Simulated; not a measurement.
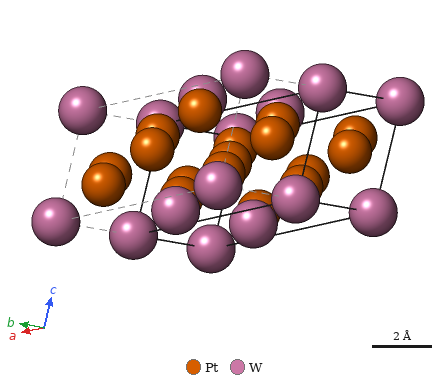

An orthographic spheres-only view of the structure, from a general direction. Shown are 1×2×1 repeats of the conventional unit cell, one of them outlined in solid lines.

Caption:

- The structure is one of Pt3W.
- The lattice is base-centred monoclinic and the space group Cm (No. 8).
- The cell holds 8 atoms (6 Pt, 2 W), Z = 2.

The cell started as a structure listed in the Materials Project. The cell was then strained or its atoms displaced on purpose. It was set up as input for a calculation with the program.

Run time: the PBEsol single point behind this (4 atoms in its input) was stopped at its time limit after 4.7 min of wall time on one thread (processor not recorded). The program was a development build.
